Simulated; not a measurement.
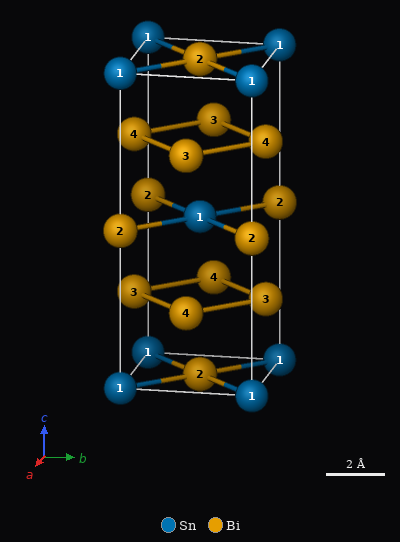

*The structure as given in the input (ball-and-stick view of the cell 2 times as large as that of the calculation, set on its symmetry axes, seen slightly off an axis; atoms are numbered from 1 in the order of the input). An atom can appear more than once, as a periodic image.*

# Single-point calculation, with input and output: SnBi3

SnBi3 (4 atoms in the cell), computed with DFT r2SCAN, scalar-relativistic, plane waves, PAW, no spin polarisation.

The structure derives from a Materials Project entry. Figures and captions count atoms from 1; the log counts them from 0 in places.

Input:
```yaml
crystal:
  lattice:
    - [-2.3319730366, 2.3319730366, 5.6835319112]
    - [2.3319730366, -2.3319730366, 5.6835319112]
    - [2.3319730366, 2.3319730366, -5.6835319112]
  atoms:
    - { symbol: Sn, position: [0.0, 0.0, 0.0] }
    - { symbol: Bi, position: [0.5, 0.5, 0.0] }
    - { symbol: Bi, position: [0.25, 0.75, 0.5] }
    - { symbol: Bi, position: [0.75, 0.25, 0.5] }
basis:
  ecutwfc: 500
kpoints:
  mp_grid: { grid: [10, 10, 10] }
hamiltonian:
  xc: r2scan
scf:
  occupations: { method: gaussian, width: 0.15 }
output:
  forces: true
  stress: true
  eigenvalues: true
  write_density: true
  write_potential: true
  elf: true
  volumetric_format: npy
```

Launched with:
```bash
dft run input.yaml --threads 2 --pin off --max-ram 5120MiB --backend cpu --events-out ev --progress --plain --runs-dir out
```

The program's output:
```
Engine: dft, aarch64-unknown-linux-gnu
Pseudopotentials: kind: paw
Pseudopotential: Sn, paw, valence charge 14, recommended cutoff 500 eV (meta_gga), Sn.paw
Pseudopotential: Bi, paw, valence charge 15, recommended cutoff 500 eV (meta_gga), Bi.paw
Functional definition: r2SCAN
  parameter k0 = 0.174
  parameter k1 = 0.065
  parameter a1 = 4.9479
  exchange = r2scan_x(k0 = k0, k1 = k1, a1 = a1)
  correlation = r2scan_c
Crystal: 4 atoms, lattice volume = 123.630 Å³
Basis set: ecut = 500 eV, 3077 PW (Γ), exchange–correlation on 192×192×192 points (64 copies of the dense FFT grid, shifted against one another)
Bands: 36, of which v1, the nominal top of the filled ones, is band 30 counted from 1 (29 counted from 0)
Symmetry: 16 space group operations
Space group: I4/mmm (ITA 139), of the structure as read, at distance tolerance 5.0e-5 Å
k-points: 102 of 1000
Non-local potential: Sn, projectors of the file, l = 0: 2, l = 1: 2, l = 2: 2, l = 3: 2
Non-local potential: Bi, projectors of the file, l = 0: 2, l = 1: 2, l = 2: 2, l = 3: 2
PAW form: soft (Blöchl's): semilocal exchange-correlation on the pseudo side does not see the compensation charge
PAW frozen core: Sn, regenerated for the run's functional (the file was generated under x = pbe(κ = 0.804, μ = 0.2195149727645171), c = pbe(β = 0.06672455060314922))
PAW frozen core: Bi, regenerated for the run's functional (the file was generated under x = pbe(κ = 0.804, μ = 0.2195149727645171), c = pbe(β = 0.06672455060314922))
PAW one-centre angular grid: Sn, 590 points (default); XC on 249 of its mesh's 2787 points in the sphere
PAW one-centre angular grid: Bi, 590 points (default); XC on 160 Gauss nodes
Initial density: superposition of atomic densities (neutral atoms: chi_scale 0, normalization atom), corrected by the library's trained network
Initial wavefunctions: pseudopotential atomic-orbital guess
Functional: x = r2scan, c = r2scan; τ floored in thin density (d = 2e-4 eV/Å³)
SCF iter   1: F=—  HF=-43270.709342 eV  |F-HF|=—  |Δ(HF+E_count)|=         —  Δρ=3.98e-3  dr2=2.16e-2  dr2_τ=6.82e-4  ethr=1.77e-3  ⟨swp⟩=7.0  Hψ=15041  notcnv=0
preconditioner: auto → Kerker (q_TF=auto, 2.412 Å⁻¹)  [metal: Δε(μ)=0.010 eV  Ē_g=20.303 eV  σ=0.150 eV  W_gap=0.04  n_scr=32 (ndim 8)  ℏωp=25.7 eV  f_vac=0.000  D(μ)=2.43/eV (n_scr^D=10)]
SCF iter   2: F=—  HF=-43270.726405 eV  |F-HF|=—  |Δ(HF+E_count)|=   1.71e-2  Δρ=2.31e-3  dr2=8.68e-3  dr2_τ=1.47e-4  ethr=3.66e-5  ⟨swp⟩=2.0  Hψ=5471  notcnv=0  defer=2
SCF iter   3: F=—  HF=-43270.729062 eV  |F-HF|=—  |Δ(HF+E_count)|=   2.66e-3  Δρ=6.45e-4  dr2=8.83e-4  dr2_τ=9.57e-6  ethr=1.47e-5  ⟨swp⟩=2.0  Hψ=4568  notcnv=0  defer=2
SCF iter   4: F=—  HF=-43270.729534 eV  |F-HF|=—  |Δ(HF+E_count)|=   4.72e-4  Δρ=2.02e-4  dr2=4.46e-5  dr2_τ=8.80e-7  ethr=1.50e-6  ⟨swp⟩=2.0  Hψ=5053  notcnv=0  defer=2
SCF iter   5: F=—  HF=-43270.729629 eV  |F-HF|=—  |Δ(HF+E_count)|=   9.47e-5  Δρ=4.33e-5  dr2=3.68e-6  dr2_τ=4.73e-8  ethr=7.57e-8  ⟨swp⟩=2.0  Hψ=5060  notcnv=0  defer=2
SCF iter   6: F=—  HF=-43270.729630 eV  |F-HF|=—  |Δ(HF+E_count)|=   1.33e-6  Δρ=1.62e-5  dr2=5.72e-7  dr2_τ=5.68e-9  ethr=6.23e-9  ⟨swp⟩=2.0  Hψ=5049  notcnv=0  defer=2
SCF iter   7: F=-43270.729631 eV  HF=-43270.729631 eV  |F-HF|=3.09e-8  |Δ(HF+E_count)|=   2.58e-7  Δρ=5.19e-6  dr2=7.57e-8  dr2_τ=6.43e-10  ethr=1.69e-10  ⟨swp⟩=15.2  Hψ=31439  notcnv=0
SCF 1 converged in 7 iterations: F = -43270.729631 eV  dr2 = 7.57e-8
  greatest PAW one-centre occupation: 0.991 electrons in one spin orbital (limit 2), on the Sn atom at site 0 (counted from 0), in its partial waves of l = 2
SCF converged after 7 iterations
Free energy (F): -43270.729631 eV
Harris-Foulkes:  -43270.729631 eV  (|F-HF|=3.09e-8)
Internal energy: -43270.702564 eV  (E = F + TS)
E sigma→0 (E₀):  -43270.716097 eV
Entropy (-TS):   -0.027066 eV (-6.767 meV/atom)
Fermi energy:    11.162766 eV
--- Per-component energies (eV) ---
  E_band       = -388.225418
  E_kinetic    = 1087.970720
  E_local      = -5119.650771  (includes V_loc(G=0)·N_el)
  E_nonlocal   = 1650.178800
  E_hartree    = 1887.218191
  E_xc         = -796.887302
  E_vxc        = -573.694518  (∫ρ·V_xc dr)
  E_paw        = -36222.587659  (= ΣΔE_a)
  E_vpaw       = -1246.898988  (= ΣTr[D̂ρ^β])
  E_aug_tail   = -0.000831  (compensation charges beyond the density's cutoff)
  E_vtau       = 39.429622  (kinetic-family band-sum trace: ∫τ·v_τ [+ j·A + Jᵃ·Aᵃ] dr)
  E_ewald      = -5760.305672
  E_core_change = 3.361961  (= ΣΔE_core)
  E_smearing   = -0.027066  (= −TS)
  E_closure    = -0.000000  (closes the sum)
  Σ components = -43270.729631   (vs F -43270.729631, Δ=0.00e0)
--- Forces (eV/Å), atoms counted from 1 ---
  atom   1  Sn     0.00000000    -0.00000000     0.00000000
  atom   2  Bi     0.00000000     0.00000000     0.00000000
  atom   3  Bi    -0.00000000     0.00000000     0.00000000
  atom   4  Bi    -0.00000000     0.00000000     0.00000000
  max |Σ_I F_I| component: 6.94e-18 eV/Å
--- Stress (GPa, compression-positive) ---
       -0.177766       0.000000       0.000000
        0.000000      -0.177766       0.000000
        0.000000       0.000000       0.482770
  P = ⅓ Tr σ = 0.0424 GPa (0.424 kbar)
--- Band table (eV; the first three rows and the last of 102) ---
  k-point 0: bands = ["-12.8416", "-12.7187", "-12.7151", "-12.6687", "-12.6687", "-12.6261", "-12.6261", "-12.6179", "-12.5783", "-12.5633", "-12.5609", "-12.5530", "-12.5530", "-12.5332", "-12.4198", "-11.2702", "-11.2503", "-11.2503", "-11.2128", "-11.1987", "-2.6136", "0.3927", "2.0367", "5.2930", "6.0225", "8.1654", "8.1654", "8.7586", "8.7586", "11.0294", "11.4100", "13.6458", "13.6458", "16.1565", "17.0287", "17.0287"]
  k-point 1: bands = ["-12.8239", "-12.7096", "-12.7062", "-12.6724", "-12.6608", "-12.6284", "-12.6255", "-12.6148", "-12.5752", "-12.5730", "-12.5599", "-12.5591", "-12.5515", "-12.5396", "-12.4400", "-11.2701", "-11.2510", "-11.2505", "-11.2129", "-11.2036", "-2.4789", "0.4365", "1.7426", "4.9174", "6.1872", "7.7601", "8.2330", "8.8201", "9.5300", "11.6356", "11.9118", "12.2275", "13.8073", "15.5944", "15.8738", "17.1450"]
  k-point 2: bands = ["-12.7893", "-12.6834", "-12.6814", "-12.6734", "-12.6402", "-12.6370", "-12.6272", "-12.6086", "-12.5984", "-12.5720", "-12.5693", "-12.5665", "-12.5580", "-12.5467", "-12.4789", "-11.2692", "-11.2521", "-11.2508", "-11.2140", "-11.2125", "-2.0816", "0.5298", "1.1407", "4.3588", "6.6466", "7.0434", "7.3828", "9.9507", "10.4777", "11.3455", "12.5809", "12.7867", "13.1930", "14.2763", "14.8792", "17.4429"]
  k-point 101: bands = ["-12.8406", "-12.7276", "-12.7165", "-12.7038", "-12.7038", "-12.6068", "-12.6007", "-12.5864", "-12.5864", "-12.5794", "-12.5576", "-12.5576", "-12.5363", "-12.5215", "-12.4198", "-11.2691", "-11.2491", "-11.2491", "-11.2122", "-11.1987", "-1.9577", "-0.9509", "2.0154", "4.9122", "7.1819", "7.1819", "10.3707", "10.4909", "10.4923", "10.4923", "11.9078", "12.5557", "14.5859", "14.5859", "15.3443", "15.3443"]
```

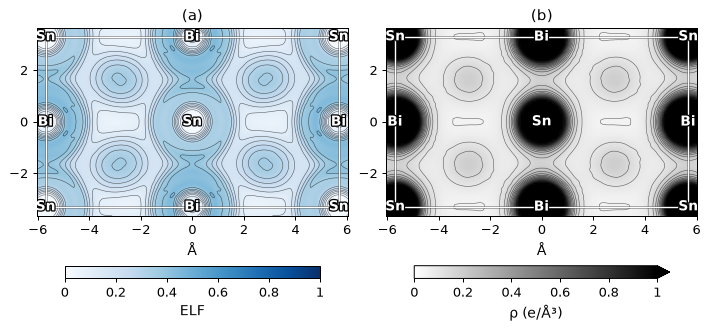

*(a) ELF; (b) valence pseudo-density on the (110) plane of the conventional cell.*

The section cuts through Sn and Bi sites. Sn–Bi (3.30 Å): ρ is about 0.18 e/Å³ halfway; the ELF is about 0.40 at the midpoint, which marks metallic bonding. Away from the nuclei the density in this plane falls to 0.05 e/Å³ at its lowest. The strong features right at Bi lie inside the PAW spheres (semicore, d or f shells) and say nothing about bonding. Core electrons are frozen (PAW), so the fields are smoothed inside the atomic spheres.

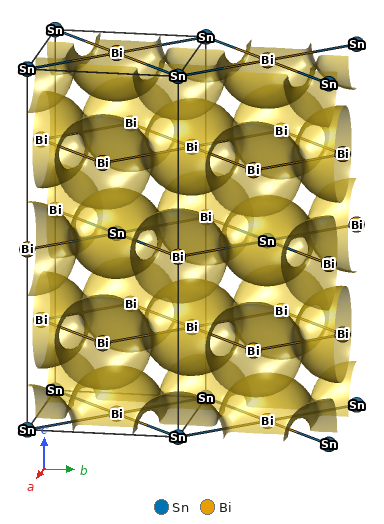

*Isosurface of the valence electron density at 0.15 e/Å³ (yellow), seen slightly off an axis. Sticks mark near contacts. The outline is the cell set on symmetry axes.*

At this value the density is joined into sheets; it holds about 90 % of the electrons treated as valence (semicore included). On the grid the lowest density along these lines, outside the cores, is 0.18 e/Å³ (Sn–Bi, 3.30 Å) and 0.19 e/Å³ (Bi–Bi, 3.30 Å).

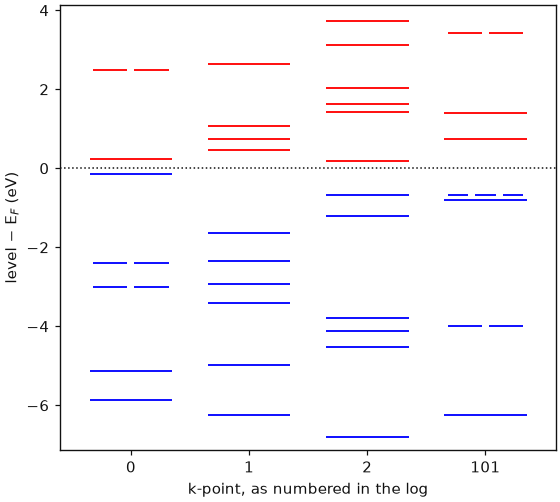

*Kohn–Sham levels near the Fermi level (dotted) at the few k-points that the log prints; levels within 0.02 eV of each other stand side by side.*

The system is metallic on the full mesh.

Key numbers:

- outcome: converged
- space group (tolerance 0.01 Å): I4/mmm (139)
- electrons treated: 59
- free energy: −43270.7296 eV
- Fermi energy: 11.163 eV
- gap on the k-point mesh: none (metallic)
- pressure: 0.04 GPa
- largest force (length of the vector): under 0.001 eV/Å
- hardware: 2 threads of Arm Neoverse V2, 24 GiB of memory available, shared host
- wall time: 28 s (CPU time 56 s)
- peak memory: 1.1 GiB

Remarks:

Spin–orbit coupling is left out, which matters for Bi.
